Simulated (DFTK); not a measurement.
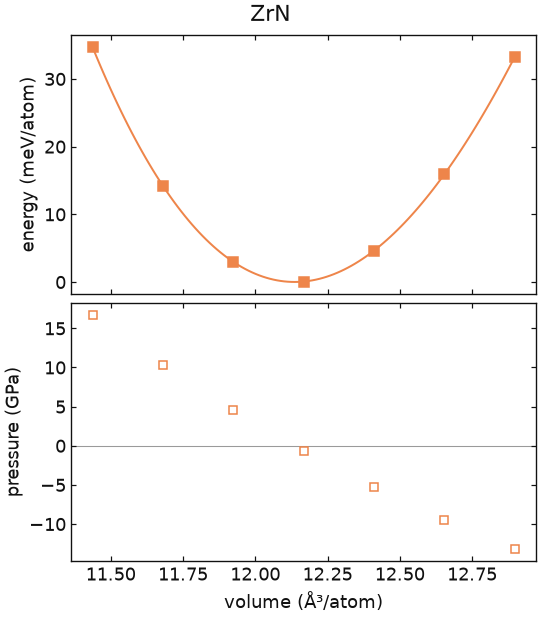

The plot gives the computed energy and pressure against volume for ZrN, space group Fm-3m (No. 225).

Cell as given: a = 3.253 Å, b = 3.253 Å, c = 3.253 Å, α = 60.00°, β = 60.00°, γ = 60.00°; 2 atoms.

Calculation (DFTK 0.8.2): plane-wave DFT, no spin polarisation; energies at scaled volumes of the given cell, shape and fractions fixed, counted from the fit's minimum, third-order Birch-Murnaghan fit. Level: PBE.

k mesh 10×10×10; occupations Fermi–Dirac; smearing width 0.05 eV; potentials dojo.nc.sr.pbe.v0_4_1.standard; wave cutoff 1143 eV.

Give the fitted equation-of-state parameters.

Answer. A third-order Birch–Murnaghan fit gives V0 = 12.14 Å³/atom, B0 = 248 GPa and B′ = 4.3.

Read off the course of the pressure.

Answer. It falls from 16.74 GPa at volume 11.44 Å³/atom to −13.26 GPa at 12.90 Å³/atom, and changes sign near 12.14 Å³/atom.

Cost: the PBE equation of state behind this (2 atoms in its input) needed 15 min on one thread of Intel Xeon Platinum 8259CL (Skylake/Cascade Lake). Launch command: `julia --threads=1 run.jl`. The host was shared with other jobs, which can slow a run.
